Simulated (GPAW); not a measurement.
# A spectrum of TlCl on a coarse and a fine mesh

TlCl, cubic, space group Pm3̄m (No. 221), with a = 3.834 Å. Two runs with PBE in GPAW differ in the mesh of k-points. The plot shows ε₂, with Lorentzian lines of 0.30 eV full width. The finer run also keeps more bands (55 against 39), which lie too high to show in the plot.

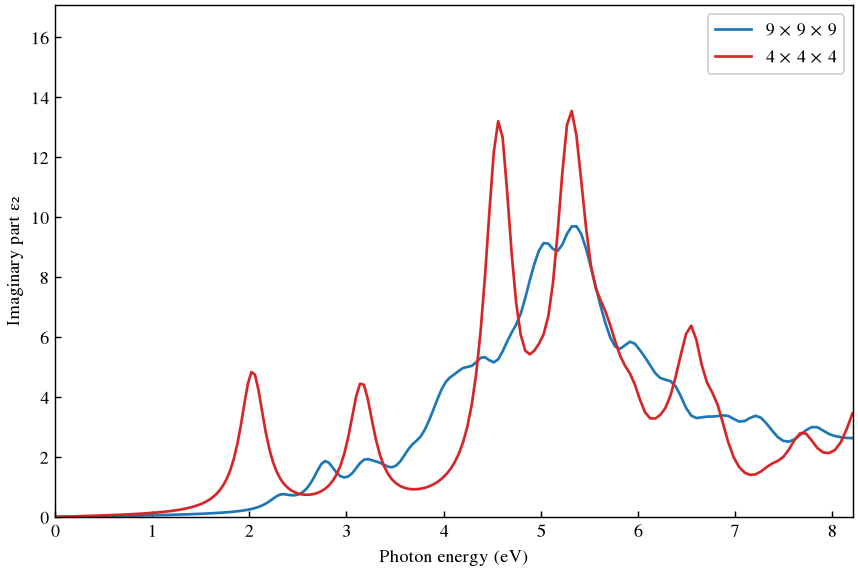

The two curves differ by up to 59 % of the tallest peak. The coarse mesh has peaks at 2.0, 3.2, 4.6 and 6.5 eV where the fine one gives less than two thirds of the height. With few points each transition shows as a line of its own, so such peaks belong largely to the sampling, not to the crystal.

Unless a measurement is named, the values are calculated.

Wall times in the study that this comes from, which may hold more runs than are used here (GPAW, PBE, TlCl, 2 atoms, cutoff 500 eV), all on 1 thread of Arm Neoverse V2, shared host:

| run | k-mesh | local-field cutoff | wall time |
| --- | --- | --- | --- |
| SCF | 6×6×6 | – | 4.5 s |
| states at fixed density | 9×9×9 | – | 48 s |
| dielectric function | 9×9×9 | 60 eV | 6.6 s |
| states at fixed density | 4×4×4 | – | 11 s |
| dielectric function | 4×4×4 | 60 eV | 3 s |

Each time is that of one step. Some steps read the files of earlier runs, which need not all be listed here.
